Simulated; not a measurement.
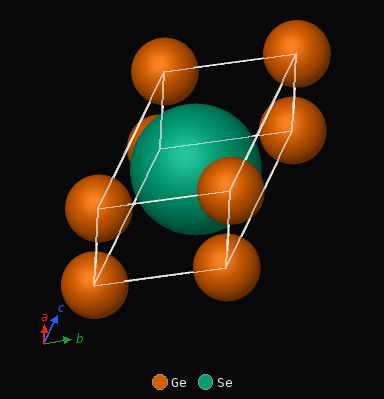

Space-filling drawing of the structure, looking from a general direction. The lines enclose the simulation cell; boundary atoms appear with their images.

This input was run:
```yaml
crystal:
  lattice:
    - [0.0, 2.6985464173, 2.6985464173]
    - [2.6985464173, 0.0, 2.6985464173]
    - [2.6985464173, 2.6985464173, 0.0]
  atoms:
    - { symbol: Ge, position: [0.0, 0.0, 0.0] }
    - { symbol: Se, position: [0.5, 0.5, 0.5] }
basis:
  ecutwfc: 420
kpoints:
  mp_grid: { grid: [12, 12, 12] }
hamiltonian:
  xc: pbe
  dispersion: d3bj
scf:
  occupations: { method: fixed }
output:
  forces: true
  stress: true
  eigenvalues: true
elastic:
  mode: relaxed_ion
  stencil: two_point
```
Run as:
```sh
dft run input.yaml --threads 1 --pin off --max-ram 3072MiB --backend cpu --events-out ev --progress --plain --runs-dir out
```

The calculation used DFT PBE+D3(BJ), scalar-relativistic, plane waves, PAW, with a 420 eV plane-wave basis, a 12×12×12 k-point grid, no spin polarisation.

> Is the electronic structure metallic or gapped?

A semiconductor at this level, with a gap of 0.41 eV on the k-mesh (the true edges may lie between mesh points, so the gap can be somewhat smaller).

> Which way would the volume go on relaxing?

The computed pressure is 8.0 GPa (compressed: it would expand).

It goes back to a structure listed in the Materials Project. The cell was then strained or its atoms displaced on purpose. It was the input of a calculation with the program.

At this level of theory the cell isn't at rest (compressed, at 8 GPa), so its distances can differ from those at equilibrium, the more so the softer the solid.

Run time: the PBE+D3(BJ) elastic-constant run behind this (2 atoms in its input) took 36 s on one thread of Intel Xeon Platinum 8259CL (Skylake/Cascade Lake), with a peak memory of 0.54 GiB. The host was shared, and the program was a development build.
